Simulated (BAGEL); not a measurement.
# HF (hydrogen fluoride): PBE0/cc-pVTZ (density fitting with qzvpp-jkfit)

What is the energy change on altering one bond length of HF (hydrogen fluoride) at PBE0/cc-pVTZ (density fitting with qzvpp-jkfit)? 

The calculation is run with BAGEL 1.2.2.

1 further run of the same task is left out (set aside as unsound or not needed). Runs told in other sessions of the task aren't counted.

**What was measured.**

NIST CCCBDB quotes, for the gas: dipole moment 1.82 D.

How close the calculation comes is told below.

**1. The system as given**

The species is HF (2 atoms), meant as a singlet with charge 0. SMILES: `F`. The coordinates come from a PBE0-D4/def2-TZVP relaxation.

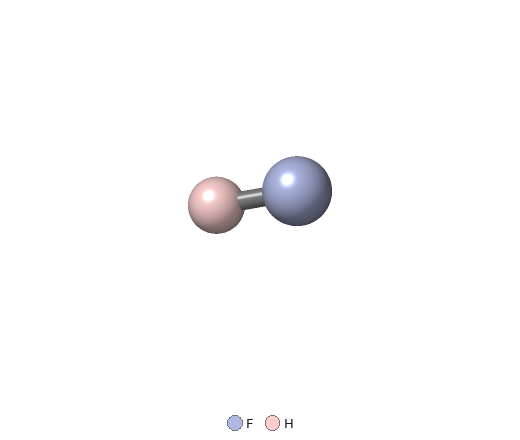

Viewed from a chosen angle; fluorine light blue, hydrogen pink.

**2. The energy at PBE0/cc-pVTZ (density fitting with qzvpp-jkfit)**

job.json

```json
{ "bagel": [

{
  "title": "molecule",
  "basis": "cc-pvtz.json",
  "df_basis": "qzvpp-jkfit",
  "angstrom": true,
  "geometry": [
    { "atom": "F", "xyz": [      -0.390000,       0.144600,      -0.196400 ] },
    { "atom": "H", "xyz": [       0.390000,      -0.144600,       0.196400 ] }
  ]
},

{
  "title": "ks",
  "xc_func": "pbe0"
},

{
  "title": "print",
  "file": "orbitals.molden",
  "orbitals": true
}

]}
```

The basis set cc-pVTZ is read from a file made from the Basis Set Exchange's data (not shown).

Run with:

```sh
$ BAGEL_NUM_THREADS=1 BAGEL job.json > job.out
```

Output:

```text
* using 1 threads per process

  ===============================================================
  ===============================================================

  *** Geometry ***

  { "atom" : "F", "xyz" : [     -0.736993,      0.273254,     -0.371142 ] },
  { "atom" : "H", "xyz" : [      0.736993,     -0.273254,      0.371142 ] },

  Number of auxiliary basis functions:       95

  Since a DF basis is specified, we compute 2- and 3-index integrals:
    o Being stored without compression. Storage requirement is 0.001 GB

  Number of basis functions:       44
  Number of electrons      :       10

    * METHOD: MOLECULE                             0.02

  *** Kohn-Sham DFT ***

    * Removing 1427 points whose weight is below 1.00e-10
    * Grid points: 28385

  === Nuclear Repulsion ===
     5.1769523111

       - DIIS with orbital gradients will be used.

  === KS iteration (pbe0 / cc-pvtz.json) ===
      0        -85.60277226          0.22375831           0.03
      1        -89.83601189          0.26297809           0.03
      2        -94.87066277          0.17820646           0.03
      3       -100.34152835          0.01742008           0.03
      4       -100.38106977          0.00789371           0.03
      5       -100.38419584          0.00406154           0.03
      6       -100.38512980          0.00151503           0.03
      7       -100.38531032          0.00010477           0.03
      8       -100.38531147          0.00000203           0.03
      9       -100.38531147          0.00000058           0.03
     10       -100.38531147          0.00000006           0.03
     11       -100.38531147          0.00000001           0.03
    * SCF iteration converged.

    * Permanent dipole moment:
           (   -0.610823,     0.226474,    -0.307605) a.u.

    * METHOD: KS                                   0.40

    * METHOD: PRINT                                0.01

  ===============================================================
```

It took 0.56 s on 1 thread of Arm Neoverse V1, shared host.

**3. The distorted shape at the same level**

calc.json

```json
{ "bagel" : [

{
  "title" : "molecule",
  "basis" : "cc-pvtz.json",
  "df_basis" : "qzvpp-jkfit",
  "angstrom" : true,
  "geometry" : [
    { "atom" : "F", "xyz" : [      -0.507038,       0.187994,      -0.255339 ] },
    { "atom" : "H", "xyz" : [       0.390000,      -0.144600,       0.196400 ] }
  ]
},

{ "title" : "ks", "xc_func" : "pbe0" },

{ "title" : "print", "file" : "orbitals.molden", "orbitals" : true }

]}
```

The basis set cc-pVTZ is read from a file made from the Basis Set Exchange's data (not shown).

Run with:

```sh
$ BAGEL_NUM_THREADS=1 BAGEL calc.json > calc.out
```

Output:

```text
* using 1 threads per process

  ===============================================================
  ===============================================================

  *** Geometry ***

  { "atom" : "F", "xyz" : [     -0.958163,      0.355257,     -0.482521 ] },
  { "atom" : "H", "xyz" : [      0.736993,     -0.273254,      0.371142 ] },

  Number of auxiliary basis functions:       95

  Since a DF basis is specified, we compute 2- and 3-index integrals:
    o Being stored without compression. Storage requirement is 0.001 GB

  Number of basis functions:       44
  Number of electrons      :       10

    * METHOD: MOLECULE                             0.02

  *** Kohn-Sham DFT ***

    * Removing 1253 points whose weight is below 1.00e-10
    * Grid points: 28559

  === Nuclear Repulsion ===
     4.5015073297

       - DIIS with orbital gradients will be used.

  === KS iteration (pbe0 / cc-pvtz.json) ===
      0        -85.52116238          0.21056542           0.04
      1        -89.06365201          0.25693286           0.03
      2        -94.59752072          0.16873981           0.03
      3       -100.28235929          0.02228581           0.03
      4       -100.36791795          0.00578636           0.03
      5       -100.36920772          0.00146425           0.03
      6       -100.36930488          0.00031154           0.03
      7       -100.36931214          0.00007795           0.03
      8       -100.36931278          0.00000130           0.03
      9       -100.36931278          0.00000034           0.03
     10       -100.36931278          0.00000003           0.03
     11       -100.36931278          0.00000001           0.03
    * SCF iteration converged.

    * Permanent dipole moment:
           (   -0.681449,     0.252661,    -0.343170) a.u.

    * METHOD: KS                                   0.40

    * METHOD: PRINT                                0.01

  ===============================================================
```

Run time: 0.56 s. Hardware: 1 thread of Arm Neoverse V1, shared host.

**4. Results**

At PBE0/cc-pVTZ (density fitting with qzvpp-jkfit):

| quantity | value |
| --- | --- |
| first shape: total energy | -100.38531 Eh |
| first shape: dipole moment | 1.83 D |
| first shape: HOMO energy | -11.44 eV |
| first shape: LUMO energy | 1.13 eV |
| first shape: HOMO–LUMO gap | 12.57 eV |
| distorted shape: total energy | -100.36931 Eh |
| distorted shape: dipole moment | 2.04 D |
| distorted shape: HOMO energy | -11.12 eV |
| distorted shape: LUMO energy | 0.04 eV |
| distorted shape: HOMO–LUMO gap | 11.16 eV |
| energy change with the F1–H2 bond stretched from 0.920 to 1.058 Å | 0.435 eV |

What this shows: With the F1–H2 bond stretched from 0.920 to 1.058 Å the energy rises by 0.44 eV (10.0 kcal/mol). The measured dipole moment is 1.82 D (NIST CCCBDB); the computed value is 0.01 D (0.6 %) too high.
